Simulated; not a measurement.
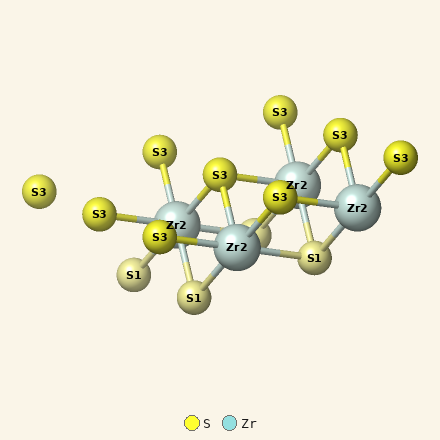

The system is H on a two-dimensional sheet of ZrS₂ (1T type) (3 atoms of substrate and one adsorbate in a 1 × 1 cell); the picture shows it without the atoms that are moved over the map. H is moved over the surface cell; relaxed at each place: the height of the adsorbate's atoms; substrate rigid; the origin of the map has the adsorbate above S3. Places are given modulo a cell vector. The map is drawn in real space over the plane of the surface. The scan uses a 6 × 6 grid; 10 points were computed and 26 follow by symmetry. All energies are given in eV relative to the lowest grid point. At some places the adsorbate sinks to or below the level of the top layer. The magnetic moment jumps between some neighbouring points. With one adsorbate in each 1 × 1 cell, its nearest image is 3.6 Å away, so neighbouring adsorbates interact. All numbers below come from an electronic-structure code, DFT PBE+D3(BJ), scalar-relativistic, plane waves, PAW. Settings: cutoff 420 eV, k-mesh 9×9×1, gaussian smearing 0.05 eV, spin-polarised.

Range: position of H4 along the first surface vector from 0.000 to 0.833; position of H4 along the second surface vector from 0.000 to 0.833.

> What will the energy surface look like?

The lowest grid point is at the top site over a surface S atom, (0/6, 0/6) of the cell vectors. The highest grid point, a place at or below the level of the top layer, (2/6, 4/6) of the cell vectors, lies 0.640 eV above the lowest. At the lowest point the adsorbate has 1 S at 1.38 Å as nearest neighbours, at the highest 3 Zr at 2.26 Å and 3 S at 2.20 Å. Its relaxed height above the top atom is 1.38 Å at the lowest and −0.64 Å at the highest point.

```
second ↓, first →    0/6    1/6    2/6    3/6    4/6    5/6
              5/6  0.123  0.442  0.376  0.376  0.442  0.123
              4/6  0.378  0.376  0.640  0.376  0.378  0.246
              3/6  0.168  0.376  0.376  0.168  0.286  0.286
              2/6  0.378  0.442  0.378  0.286  0.566  0.286
              1/6  0.123  0.123  0.246  0.286  0.286  0.246
              0/6  0.000  0.123  0.378  0.168  0.378  0.123
```

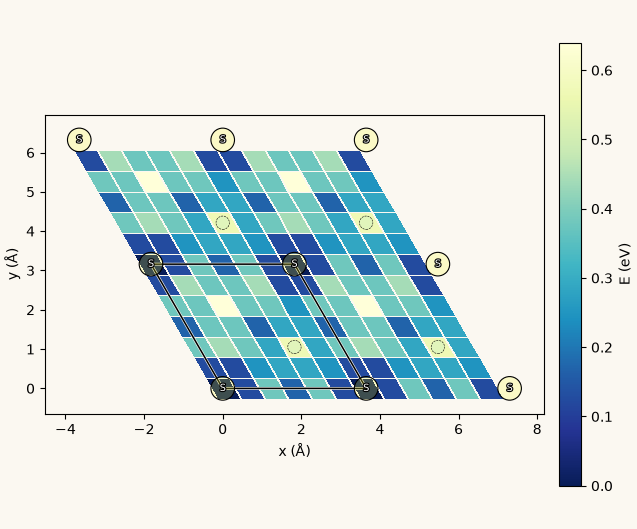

The picture shows one coloured cell a grid point, labelled circles for the atoms of the top layer and small ones for the second layer, the outline of one cell of the 2 × 2 shown.

Each point was launched as `dft run input.yaml --threads 1 --pin off --max-ram 3072MiB --backend cpu --events-out ev --progress --plain --runs-dir out`. The whole map (10 points run) took 36 min on 1 thread of Arm Neoverse N1 (shared host).

PAW datasets: the set soft_1.
